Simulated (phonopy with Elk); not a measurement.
# CuI: zone-centre modes as displacements

CuI in the orthorhombic space group Cmcm. The arrows show how the atoms move in two of the vibrations at the zone centre; half a period later all arrows turn round. Modes computed with LDA in Elk and phonopy by finite displacements in a 1 × 1 × 1 supercell (4 × 4 × 6 k-points for the unit cell).

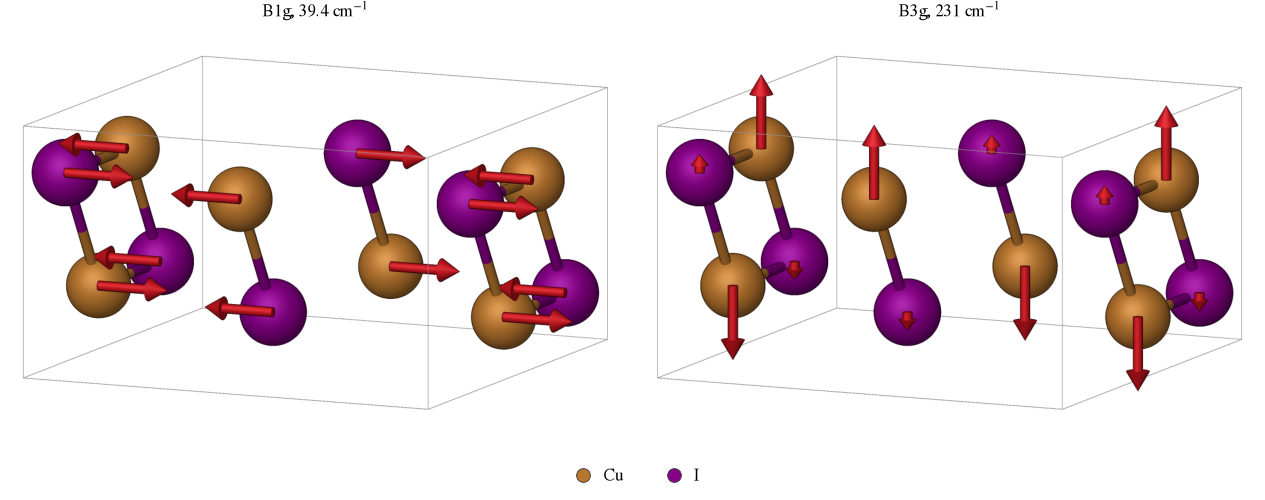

- The B1g mode at 39.4 cm⁻¹: I has 66 % of the kinetic energy.
- The B3g mode at 231 cm⁻¹: Cu has 89 % of the kinetic energy.

CuI normally takes another structure (F4̄3m).

Cost of the run (Elk, forces on displaced supercells, LDA, LAPW, CuI, 4 atoms, k-mesh 4×4×6, supercell 1×1×1): 26 min of wall time on 2 threads of Intel Xeon Platinum 8375C at 2.90GHz (Ice Lake), shared host.
